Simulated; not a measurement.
# A series of single points on PtS2

System: PtS2 (3 atoms in the cell).
Method: DFT PBE+D3(BJ), scalar-relativistic, plane waves, PAW, PAW set soft_1, no spin polarisation.

The 6 runs differ only in the geometry, by an even scaling of the cell at fixed fractional positions. The structure derives from an entry of the Crystallography Open Database.

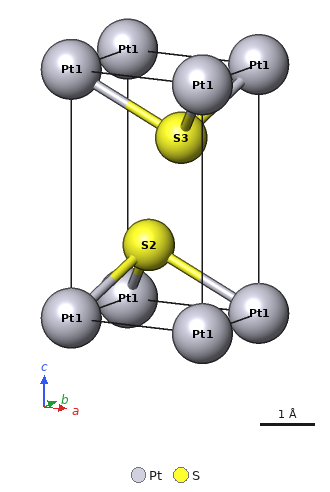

Figure 1. The structure of run 4 (ball-and-stick view of the cell of the calculation, seen slightly off an axis; atoms are numbered from 1 in the order of the input).

**Input of run 4**
```yaml
crystal:
  lattice:
    - [3.6130154086, 0.0, 0.0]
    - [-1.8065077043, 3.1289631281, 0.0]
    - [0.0, 0.0, 4.7015337161]
  atoms:
    - { symbol: Pt, position: [0.0, 0.0, 0.0] }
    - { symbol: S, position: [0.3045328583, 0.6666666667, 0.2587415406] }
    - { symbol: S, position: [0.6954671417, 0.3333333333, 0.7412584594] }
basis:
  ecutwfc: 420
kpoints:
  mp_grid: { grid: [12, 12, 8] }
hamiltonian:
  xc: pbe
  pseudopotentials: { kind: paw, paw: { folder: soft_1 } }
  dispersion: d3bj
scf:
  occupations: { method: gaussian, width: 0.03 }
output:
  forces: true
  stress: true
  eigenvalues: true
```

Command:
```bash
dft run input.yaml --threads 1 --pin off --max-ram 2048MiB --backend cpu --events-out ev --progress --plain --runs-dir out
```

Lattice vectors (Å) and fractional positions of run 4:
```
   3.613015    0.000000    0.000000
  -1.806508    3.128963    0.000000
   0.000000    0.000000    4.701534
Pt  0.000000  0.000000  0.000000
S   0.304533  0.666667  0.258742
S   0.695467  0.333333  0.741258
```

Run 2 differs from it as follows:
```diff
-    - [3.6130154086, 0.0, 0.0]
-    - [-1.8065077043, 3.1289631281, 0.0]
-    - [0.0, 0.0, 4.7015337161]
+    - [3.5535330564, 0.0, 0.0]
+    - [-1.7767665282, 3.0774499, 0.0]
+    - [0.0, 0.0, 4.6241307015]
```

**Results, with one run withheld**

| run | volume per atom (Å³) | free energy per atom, from the lowest run given (meV) | pressure (GPa) |
| --- | --- | --- | --- |
| 1 | 16.432 | 27.78 | 9.75 |
| 2 | 16.856 | ? | ? |
| 3 | 17.283 | 0.00 | 1.11 |
| 4 | 17.717 | 1.92 | −2.44 |
| 5 | 18.163 | 13.21 | −5.59 |
| 6 | 18.612 | 32.75 | −8.31 |

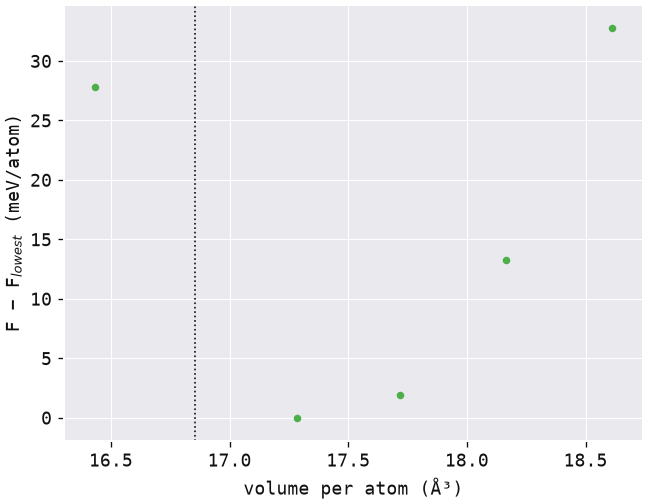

Figure 2. Free energy per atom of the runs given; the dotted line marks run 2.

Estimate the energy of run 2 from the others.

A cubic polynomial in V^(−2/3) (the Birch–Murnaghan form), fitted to the 5 runs given, misses them by at most 0.01 meV per atom. With x = V^(−2/3) − 0.14771 Å⁻², it reads F = 0.62183 − 1848.5 x + 7.9976e+05 x² + 2.4364e+06 x³ (meV per atom). At run 2 it gives 8.19 meV per atom, and the run itself gives 8.19. The slope of the fit gives a pressure −dF/dV of 5.14 GPa there, and the run prints 5.14 GPa. The fit has its minimum at 17.411 Å³ per atom, where V d²F/dV² gives 146 GPa. Cell shape and fractional positions are held, so this is the stiffness under even scaling; the relaxed bulk modulus wasn't computed.

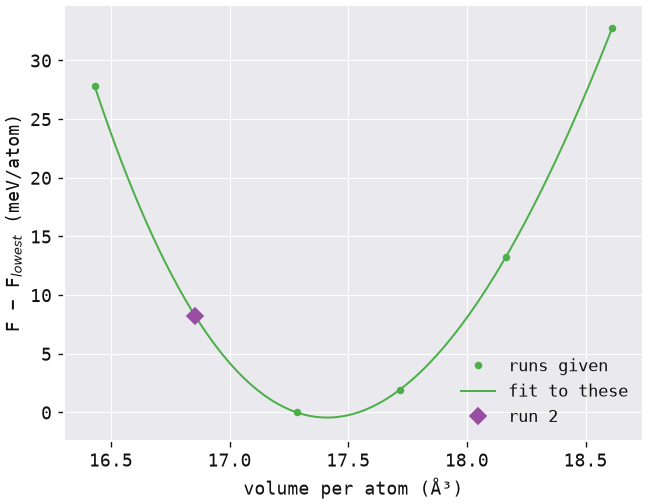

Figure 3. The fit and the withheld run.

**Output, shortened to warnings, some set-up lines, iterations and results (run 2)**
```
Basis set: ecut = 420 eV, 981 PW (Γ), exchange–correlation on 48×48×64 points (8 copies of the dense FFT grid, shifted against one another)
Symmetry: 2 space group operations
k-points: 580 of 1152
Initial density: superposition of atomic densities (chi_scale 0.1, normalization cell, long waves kept (reshape's long-wave potential 0.01 eV rms))
[...]
SCF iter   1: F=—  HF=-14331.540743 eV  |F-HF|=—  |Δ(HF+E_count)|=         —  Δρ=7.89e-2  dr2=2.78e0  ethr=3.10e-3  ⟨swp⟩=6.4  Hψ=61804  notcnv=0
SCF iter   2: F=—  HF=-14331.116885 eV  |F-HF|=—  |Δ(HF+E_count)|=   4.24e-1  Δρ=3.74e-2  dr2=5.61e-1  ethr=3.10e-3  ⟨swp⟩=2.7  Hψ=21248  notcnv=0
SCF iter   3: F=—  HF=-14331.025440 eV  |F-HF|=—  |Δ(HF+E_count)|=   9.14e-2  Δρ=5.20e-3  dr2=8.02e-3  ethr=1.87e-3  ⟨swp⟩=2.6  Hψ=17492  notcnv=0
SCF iter   4: F=—  HF=-14331.026774 eV  |F-HF|=—  |Δ(HF+E_count)|=   1.33e-3  Δρ=7.34e-4  dr2=2.89e-4  ethr=2.67e-5  ⟨swp⟩=2.2  Hψ=23136  notcnv=0
SCF iter   5: F=—  HF=-14331.027006 eV  |F-HF|=—  |Δ(HF+E_count)|=   2.32e-4  Δρ=1.88e-4  dr2=1.95e-5  ethr=9.64e-7  ⟨swp⟩=2.0  Hψ=17421  notcnv=0
SCF iter   6: F=—  HF=-14331.027014 eV  |F-HF|=—  |Δ(HF+E_count)|=   7.82e-6  Δρ=3.96e-5  dr2=7.51e-7  ethr=6.50e-8  ⟨swp⟩=2.0  Hψ=16947  notcnv=0
SCF iter   7: F=-14331.027015 eV  HF=-14331.027015 eV  |F-HF|=3.29e-8  |Δ(HF+E_count)|=   1.31e-6  Δρ=6.80e-6  dr2=2.27e-8  ethr=3.33e-10  ⟨swp⟩=8.0  Hψ=59280  notcnv=0
SCF 1 converged in 7 iterations: F = -14331.027015 eV  dr2 = 2.27e-8
SCF converged after 7 iterations
Free energy (F): -14331.027015 eV
Harris-Foulkes:  -14331.027015 eV  (|F-HF|=3.29e-8)
Internal energy: -14331.026979 eV  (E = F + TS)
E sigma→0 (E₀):  -14331.026997 eV
Entropy (-TS):   -0.000036 eV (-0.012 meV/atom)
Fermi energy:    12.897056 eV
--- Per-component energies (eV) ---
  E_band       = -276.705615
  E_kinetic    = 809.250438
  E_local      = -2728.942252  (includes V_loc(G=0)·N_el)
  E_nonlocal   = 272.395791
  E_hartree    = 1072.799925
  E_xc         = -411.001006
  E_vxc        = -438.103267  (∫ρ·V_xc dr)
  E_paw        = -10700.738032  (= ΣΔE_a)
  E_vpaw       = -336.907280  (= ΣTr[D̂ρ^β])
  E_aug_tail   = 0.001101  (compensation charges beyond the density's cutoff)
  E_ewald      = -2643.403399
  E_disp       = -1.389545  (pairwise vdW)
  E_smearing   = -0.000036  (= −TS)
  E_closure    = -0.000000  (closes the sum)
  Σ components = -14331.027015   (vs F -14331.027015, Δ=0.00e0)
--- Forces (eV/Å), atoms counted from 1 ---
  atom   1  Pt     0.00000000     0.00000000     0.00000000
  atom   2  S      1.14326278    -0.13367486     0.49552143
  atom   3  S     -1.14326278     0.13367486    -0.49552143
  max |Σ_I F_I| component: 0.00e0 eV/Å
--- Stress (GPa, compression-positive) ---
        6.115023      -3.820856       6.992305
       -3.820856       5.119764      -0.996237
        6.992305      -0.996237       4.172222
  P = ⅓ Tr σ = 5.1357 GPa (51.357 kbar)
```

Notes: Spin–orbit coupling is left out, which matters for Pt.

Timing: 6 timed runs behind this (PBE+D3(BJ) single point; inputs of 3 atoms) took 9.2 to 11 s of wall time each (median 9.9 s), on one thread of AMD EPYC 9R45 (Zen 5). The hosts were shared, so the times are rough. The program was a development build.
